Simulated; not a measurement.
Start from this file.

```
Cl
1.0
     8.86211    0.00000    0.00000
     0.00000    5.71813    0.00000
     0.00000    0.00000    9.62329
Cl
8
Cartesian
  4.4311 3.3469 0.8803
  4.4311 5.2303 5.6919
  4.4311 2.3712 8.7430
  4.4311 0.4879 3.9314
  0.0000 0.4879 0.8803
  0.0000 2.3712 5.6919
  0.0000 5.2303 8.7430
  0.0000 3.3469 3.9314
```

### Interpret the file: composition, symmetry and coordination.

The element is chlorine. Space group Cmce (No. 64), lattice base-centred orthorhombic. The cell holds eight atoms. Cl is linked to one Cl at 2.01 Å. The bonds build separate Cl2 groups.

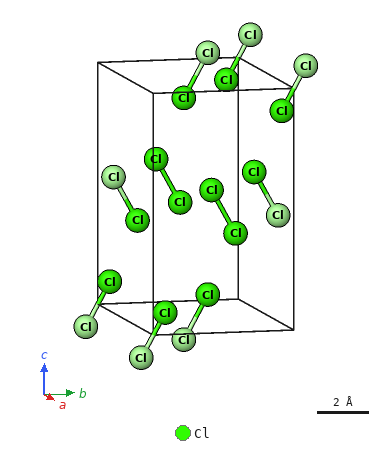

Drawn in the ball-and-stick manner and seen slightly off an axis. Atoms at the boundary of the conventional unit cell (the box) are drawn once for each face, edge or corner they touch. Every bond is drawn to its end, so some atoms lie outside the box, in fainter colours.

The initial geometry was a measured structure from the Crystallography Open Database. Earlier steps of the study may have refined or changed the cell and positions. It was run through an electronic-structure code as a DFT input.
